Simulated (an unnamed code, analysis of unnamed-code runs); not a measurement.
# YVO4 (I4_1/amd): does an added electron stay on Y?, part 2 of 2

Aim: the energy barrier that a trapped electron meets when it moves from one Y atom to another one nearby in YVO4 (I4_1/amd). The model is a cell of 96 host atoms.

unnamed code; plane-wave PAW DFT, PBEsol+U; relaxation of all atoms of a supercell at fixed charge in a uniform background; PAW set soft_1.

So far. Step 2 (The cell without the carrier): The largest displacement from an ideal site is 0.008 Å.

### Step 3. The electron on the first site

The nearest neighbour or neighbours of the site start displaced and the site's starting moment is changed by the carrier's spin, since a carrier doesn't trap itself in the undistorted lattice.

A.relax/input.yaml

```yaml
crystal:
  lattice:
    - [-7.10835796, 7.10835796, 6.23950388]
    - [7.10835796, -7.10835796, 6.23950388]
    - [7.10835796, 7.10835796, -6.23950388]
  atoms:
    - { symbol: "Y", position: [0.000272, 0.000291, 9.1e-05] }
    - { symbol: "Y", position: [0.37526, 0.125335, 0.250141] }
    - { symbol: V, position: [0.250268, 0.250278, 6.7e-05] }
    - { symbol: V, position: [0.125305, 0.375276, 0.250121] }
    - { symbol: O, position: [0.038458, 0.380555, 0.342287] }
    - { symbol: O, position: [0.255539, 0.163434, 0.092236] }
    - { symbol: O, position: [0.071266, 0.163411, 0.407995] }
    - { symbol: O, position: [0.038397, 0.196258, 0.15797] }
    - { symbol: O, position: [0.287253, 0.458842, 0.328433] }
    - { symbol: O, position: [0.337139, 0.429293, 0.092194] }
    - { symbol: O, position: [0.323748, 0.224003, 0.400494] }
    - { symbol: O, position: [0.120051, 0.462164, 0.157992] }
    - { symbol: "Y", position: [0.000293, 0.000329, 0.500165] }
    - { symbol: "Y", position: [0.375294, 0.125261, 0.750095] }
    - { symbol: V, position: [0.250282, 0.250338, 0.500176] }
    - { symbol: V, position: [0.125247, 0.375334, 0.750124] }
    - { symbol: O, position: [0.038409, 0.380585, 0.842308] }
    - { symbol: O, position: [0.255545, 0.163522, 0.592373] }
    - { symbol: O, position: [0.071249, 0.16339, 0.907917] }
    - { symbol: O, position: [0.038343, 0.196325, 0.65795] }
    - { symbol: O, position: [0.304265, 0.462168, 0.842222] }
    - { symbol: O, position: [0.323649, 0.423493, 0.599846] }
    - { symbol: O, position: [0.337149, 0.245004, 0.907935] }
    - { symbol: O, position: [0.119986, 0.462246, 0.658019] }
    - { symbol: "Y", position: [0.000298, 0.500319, 0.000173] }
    - { symbol: "Y", position: [0.375304, 0.625268, 0.250104] }
    - { symbol: V, position: [0.250287, 0.75034, 0.000176] }
    - { symbol: V, position: [0.125254, 0.875322, 0.250127] }
    - { symbol: O, position: [0.038441, 0.880574, 0.342334] }
    - { symbol: O, position: [0.255548, 0.663494, 0.092349] }
    - { symbol: O, position: [0.071222, 0.663295, 0.407845] }
    - { symbol: O, position: [0.03831, 0.69631, 0.157912] }
    - { symbol: O, position: [0.304265, 0.962111, 0.342188] }
    - { symbol: O, position: [0.337126, 0.929361, 0.092258] }
    - { symbol: O, position: [0.337206, 0.745001, 0.407991] }
    - { symbol: O, position: [0.120023, 0.962305, 0.158081] }
    - { symbol: "Y", position: [0.000248, 0.500276, 0.500071] }
    - { symbol: "Y", position: [0.375247, 0.625331, 0.750135] }
    - { symbol: V, position: [0.250243, 0.750248, 0.500051] }
    - { symbol: V, position: [0.125293, 0.875275, 0.750104] }
    - { symbol: O, position: [0.038469, 0.880555, 0.842291] }
    - { symbol: O, position: [0.255505, 0.663456, 0.592277] }
    - { symbol: O, position: [0.071272, 0.663425, 0.908005] }
    - { symbol: O, position: [0.038355, 0.696251, 0.657926] }
    - { symbol: O, position: [0.304313, 0.962102, 0.842182] }
    - { symbol: O, position: [0.337028, 0.929257, 0.592122] }
    - { symbol: O, position: [0.337198, 0.745065, 0.908072] }
    - { symbol: O, position: [0.12002, 0.962184, 0.658] }
    - { symbol: "Y", position: [0.500288, 0.00033, 0.000167] }
    - { symbol: "Y", position: [0.875285, 0.125279, 0.25012] }
    - { symbol: V, position: [0.750295, 0.250324, 0.000173] }
    - { symbol: V, position: [0.625251, 0.375329, 0.250126] }
    - { symbol: O, position: [0.54169, 0.370063, 0.328516] }
    - { symbol: O, position: [0.755537, 0.163514, 0.092384] }
    - { symbol: O, position: [0.571235, 0.163353, 0.407918] }
    - { symbol: O, position: [0.53836, 0.196322, 0.15796] }
    - { symbol: O, position: [0.804262, 0.462169, 0.34224] }
    - { symbol: O, position: [0.837119, 0.42935, 0.092235] }
    - { symbol: O, position: [0.837158, 0.245025, 0.407964] }
    - { symbol: O, position: [0.620002, 0.462239, 0.158014] }
    - { symbol: "Y", position: [0.500256, 0.000253, 0.500066] }
    - { symbol: "Y", position: [0.875262, 0.125328, 0.750133] }
    - { symbol: V, position: [0.750256, 0.250274, 0.500084] }
    - { symbol: V, position: [0.625299, 0.375256, 0.750105] }
    - { symbol: O, position: [0.538495, 0.380526, 0.842314] }
    - { symbol: O, position: [0.755523, 0.163417, 0.592238] }
    - { symbol: O, position: [0.571281, 0.163371, 0.907942] }
    - { symbol: O, position: [0.538347, 0.196233, 0.65791] }
    - { symbol: O, position: [0.804313, 0.462069, 0.842181] }
    - { symbol: O, position: [0.837102, 0.429286, 0.592199] }
    - { symbol: O, position: [0.837245, 0.245054, 0.908113] }
    - { symbol: O, position: [0.630538, 0.458922, 0.671822] }
    - { symbol: "Y", position: [0.500251, 0.500263, 5.3e-05] }
    - { symbol: "Y", position: [0.875243, 0.625322, 0.250114] }
    - { symbol: V, position: [0.750247, 0.750278, 6.9e-05] }
    - { symbol: V, position: [0.625296, 0.875266, 0.250105] }
    - { symbol: O, position: [0.538499, 0.880525, 0.342322] }
    - { symbol: O, position: [0.755511, 0.663476, 0.092281] }
    - { symbol: O, position: [0.577148, 0.67687, 0.400379] }
    - { symbol: O, position: [0.538339, 0.696254, 0.157875] }
    - { symbol: O, position: [0.804317, 0.962064, 0.342148] }
    - { symbol: O, position: [0.837042, 0.929293, 0.092132] }
    - { symbol: O, position: [0.837198, 0.745055, 0.408056] }
    - { symbol: O, position: [0.620013, 0.962229, 0.158059] }
    - { symbol: "Y", position: [0.500299, 0.500329, 0.500173], spin: 1.0 }
    - { symbol: "Y", position: [0.875296, 0.625283, 0.750118] }
    - { symbol: V, position: [0.750295, 0.750331, 0.500163] }
    - { symbol: V, position: [0.625264, 0.875324, 0.750139] }
    - { symbol: O, position: [0.538456, 0.880589, 0.842349] }
    - { symbol: O, position: [0.776603, 0.676956, 0.599945] }
    - { symbol: O, position: [0.571228, 0.66331, 0.907858] }
    - { symbol: O, position: [0.541589, 0.713379, 0.67172] }
    - { symbol: O, position: [0.804283, 0.962128, 0.842197] }
    - { symbol: O, position: [0.837132, 0.929353, 0.592238] }
    - { symbol: O, position: [0.837216, 0.745034, 0.908017] }
    - { symbol: O, position: [0.62001, 0.96227, 0.658064] }
total_charge: -1
basis:
  ecutwfc: 420
  xc_grid: 2
hamiltonian:
  xc: pbesol
  hubbard:
    sites: [{ species: "Y", l: d, u_eff: 4.0 }]
    projectors: ortho-atomic
  pseudopotentials: { kind: paw, paw: { folder: soft_1 }, xc_functional: pbe }
kpoints:
  mp_grid: { grid: [1, 1, 1] }
magnetization:
  spin_polarized: true
  initial_magnetization: 1
  spin_locking: { lock_magnetization: hard }
scf:
  occupations: { method: fermi_dirac, width: 0.01 }
  max_iter: 120
  lower_state_search: "off"
output:
  forces: true
relax:
  f_tol: 0.015
  max_steps: 70
  escape_saddle: false
checkpoint:
  write: "../A.relax.run"
  compress: false
  write_wavefunctions: true
  write_every: 100000
```

On the command line:

```bash
$ dft run input.yaml --threads 32 --pin off --max-ram 84787MiB --backend cuda --events-out ev --progress --plain --runs-dir out --max-vram 78GiB
```

Numbers of over 12 decimals in the logs are rounded to 6 here.

Output:

```text
[...]
Crystal: 96 atoms, lattice volume = 1261.097 Å³
Basis set: ecut = 420 eV, 24569 PW (Γ), exchange–correlation on 160×160×160 points (8 copies of the dense FFT grid, shifted against one another)
Bands: 481, of which v1, the nominal top of the filled ones, is band 385 counted from 1 (384 counted from 0)
Symmetry: 1 space group operations
[...]
k-points: 1
[...]
Starting moments: Σ|m| = 1 μB on 1 of 96 sites
[...]
SCF iter   1: F=—  HF=-142868.379949 eV  |Δ(HF+E_count)|=         —  Δρ=2.88e-2 (↑2.88e-2 ↓2.81e-2)  dr2=4.73e1  dr2_m=3.36e-1  M=1.000 μB ∫|m|=1.134 μB  Hψ=3106
[...]
spin=Collinear: Resta preconditioning applied to the charge; magnetization (m = ρ↑ − ρ↓) channel mixes plain (no charge-response kernel on spin).
SCF iter   2: F=—  HF=-142863.384533 eV  |Δ(HF+E_count)|=    5.00e0  Δρ=2.00e-2 (↑1.99e-2 ↓2.00e-2)  dr2=2.14e1  dr2_m=1.73e-1  M=1.000 μB ∫|m|=1.154 μB  Hψ=1139
[...]
SCF iter  15: F=-142859.660071 eV  HF=-142859.660072 eV  |Δ(HF+E_count)|=   6.55e-8  Δρ=5.02e-6 (↑5.02e-6 ↓4.32e-6)  dr2=1.24e-6  dr2_m=6.18e-9  M=1.000 μB ∫|m|=1.326 μB  Hψ=2405
SCF 1 converged in 15 iterations: F = -142859.660071 eV  dr2 = 1.24e-6
[...]
relax step   1: F+E_penalty+E_count = -142859.66007134 eV  Δ(F+E_penalty+E_count) = +0.000e0 eV  max|allowed force component| = 8.794e0 eV/Å  Δτ_max = 0.0000 Å  (15 SCF iters, dr2 threshold 5.63e-6 eV, accepted)
[...]
relax step   2: F+E_penalty+E_count = -142863.66084179 eV  Δ(F+E_penalty+E_count) = -4.001e0 eV  max|allowed force component| = 2.659e0 eV/Å  Δτ_max = 0.1973 Å  (10 SCF iters, dr2 threshold 1.00e-4 eV, accepted)
relax step   3: F+E_penalty+E_count = -142864.30666586 eV  Δ(F+E_penalty+E_count) = -6.458e-1 eV  max|allowed force component| = 2.532e-2 eV/Å  Δτ_max = 0.0578 Å  (8 SCF iters, dr2 threshold 1.00e-4 eV, accepted)
relax step   4: F+E_penalty+E_count = -142864.30669300 eV  Δ(F+E_penalty+E_count) = -2.714e-5 eV  max|allowed force component| = 2.622e-2 eV/Å  Δτ_max = 0.0000 Å  (7 SCF iters, accepted)
[...]
SCF iter   2: F=—  HF=-142864.303671 eV  |Δ(HF+E_count)|=   2.82e-4  Δρ=6.68e-5 (↑6.68e-5 ↓6.28e-5)  dr2=1.87e-4  dr2_m=9.42e-7  M=1.000 μB ∫|m|=1.340 μB  Hψ=1108
[...]
SCF iter   7: F=-142864.307229 eV  HF=-142864.307229 eV  |Δ(HF+E_count)|=   1.02e-7  Δρ=1.35e-6 (↑1.35e-6 ↓1.32e-6)  dr2=8.83e-8  dr2_m=3.64e-10  M=1.000 μB ∫|m|=1.340 μB  Hψ=2928
SCF 5 converged in 7 iterations: F = -142864.307229 eV  dr2 = 8.83e-8
[...]
relax step   5: F+E_penalty+E_count = -142864.30722854 eV  Δ(F+E_penalty+E_count) = -5.355e-4 eV  max|allowed force component| = 8.371e-4 eV/Å  Δτ_max = 0.0028 Å  (7 SCF iters, accepted)
[...]
NSCF: frozen V_eff on 1 k-points
[...]
SCF converged after 7 iterations
Stability checked in part: among states of this total moment the steps that led to this state did not find it unstable. No probe was made; neither looks for a lower state of another moment (fixed_total_moment; see scf.lower_state_search)
Magnetization: 1.0000 μB (385.0000 up, 384.0000 down)
Absolute magnetization: 1.3390 μB (∫|ρ↑−ρ↓|, with the PAW one-centre terms)
[...]
Per-site moments (μB) at R_I (Å): [(0.00228666, 0.945602), (0.00228684, 0.945604), (0.043538, 0.702538), [... 6 left out ...]
Free energy (F): -142864.307229 eV
[...]
Internal energy: -142864.307229 eV  (E = F + TS)
E sigma→0 (E₀):  -142864.307229 eV
Fermi energy:    9.802893 (↑ 9.983263, ↓ 8.189435) eV
[...]
--- Forces (eV/Å), atoms counted from 1 ---
  atom   1  Y     -0.00024695     0.00029611     0.00001350
  atom   2  Y      0.00020941    -0.00003339     0.00018102
  [... 1 atom left out ...]
  atom   4  V      0.00003220    -0.00004314     0.00010788
  [... 2 atoms left out ...]
  [... 90 more lines of this table ...]
  max |Σ_I F_I| component: 3.74e-7 eV/Å
--- Band table (eV) ---
[...]
Occupation matrices written to <dir>
--- Relaxed structure (5 steps of the walk, 5 accepted, 0 SCFs on fresh bases) ---
  F+E_penalty+E_count = -142864.30722854 eV   max|allowed force component| = 8.371e-4 eV/Å
  atoms:
    - { symbol: Y, position: [0.000270, 0.000299, 0.000115] }
    - { symbol: Y, position: [0.375269, 0.125295, 0.250118] }
    [... 1 atom left out ...]
    - { symbol: V, position: [0.125278, 0.375297, 0.250120] }
    [... 2 atoms left out ...]
  [... 90 more lines of this table ...]
```

It took 8 s on 1 × NVIDIA GB200 with 32 threads of Arm Neoverse V2, shared host; peak memory 1.8 GiB.

Step by step:

| step | energy less that of the first step (eV) | largest force component (eV/Å) |
| --- | --- | --- |
| 1 | 0.0000 | 8.7937 |
| 2 | -4.0008 | 2.6587 |
| 3 | -4.6466 | 0.0253 |
| 4 | -4.6466 | 0.0262 |
| 5 | -4.6472 | 0.0008 |

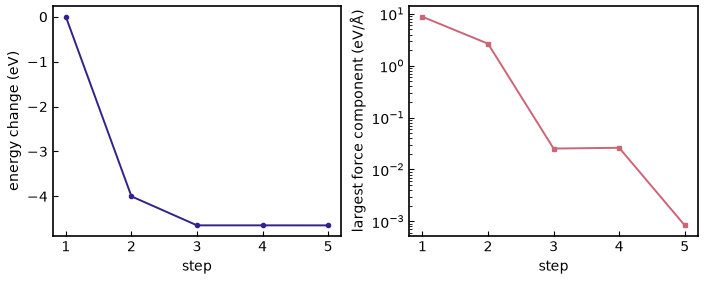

Energy and largest force along the relaxation.

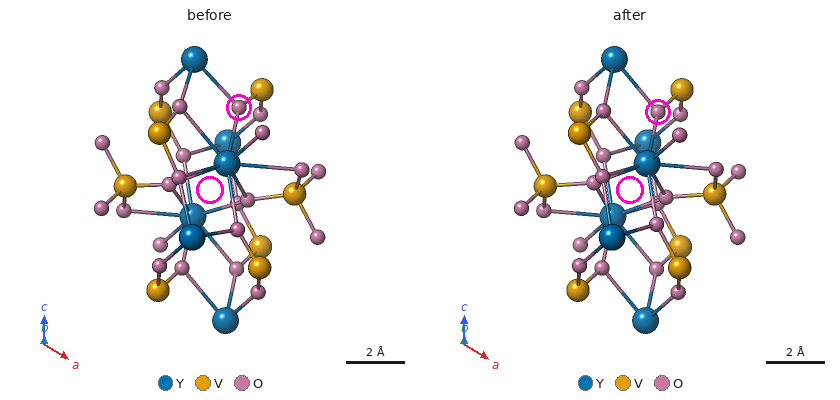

Before and after: the atoms that start within 5 Å of the centre. O92, which moves most, is ringed if it is among them. A ring with no atom in it marks the empty centre.

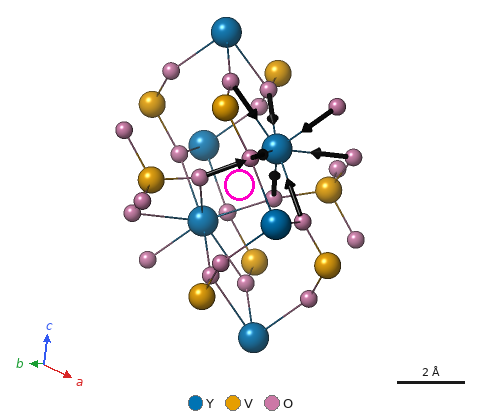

Displacements in the relaxation near the centre, exaggerated; the longest in the cell stands for 0.20 Å. A ring marks the centre wherever it is empty.

The atoms that moved most (Å):

| atom | dx | dy | dz | length |
| --- | --- | --- | --- | --- |
| O92 | -0.198 | 0.001 | -0.044 | 0.202 |
| O72 | 0.000 | -0.197 | 0.044 | 0.202 |
| O22 | -0.107 | 0.001 | 0.171 | 0.202 |
| O9 | 0.001 | 0.197 | 0.044 | 0.202 |
| O53 | 0.197 | 0.000 | -0.044 | 0.202 |
| O90 | -0.001 | -0.107 | -0.171 | 0.202 |
| O79 | 0.000 | 0.107 | -0.171 | 0.202 |
| O11 | 0.106 | -0.001 | 0.171 | 0.201 |

The moves above count from the input, in which the site's nearest neighbours were already displaced; the distances below compare with the cell without the carrier.

Distances from Y85 without and with the electron:

| atom | without (Å) | with (Å) |
| --- | --- | --- |
| O53 | 2.29 | 2.29 |
| O9 | 2.29 | 2.29 |
| O72 | 2.29 | 2.29 |
| O92 | 2.29 | 2.29 |
| O90 | 2.42 | 2.42 |
| O79 | 2.42 | 2.42 |
| O22 | 2.42 | 2.42 |
| O11 | 2.42 | 2.42 |

The largest changes of the moments are 0.04 μB on V4, 0.04 μB on V3 and 0.04 μB on V16. The carrier did not stay on the chosen site.

### Step 4. What came out

```yaml
carrier_trapped_on_the_chosen_site: no
size_of_the_moment_change_on_that_site: 0.00 μB
```

**Reading.** With PBEsol+U (4 eV) (Y d 4.0 eV) the electron does not stay on the chosen Y atom: it is spread over about 24 atoms in effect, so no hop between such sites was computed. The search for lower electronic states was switched off. Another U, a hybrid or another start may give another answer. Keep in mind: sampling at the zone centre alone can move energies of charged and open-shell states by tenths of an eV or more in cells of this size; gap and trapping depend on the U chosen (Y d 4.0 eV).

[Logs are printed without paths, hosts, clocks, repeated set-up lines and the standing remarks that a program may print on its own settings, such as how far it seeks lower states.]

[Hosts, paths, dates, database ids (printed as entryN), source tags and the programs' standing remarks are cut or masked in the printed files.]
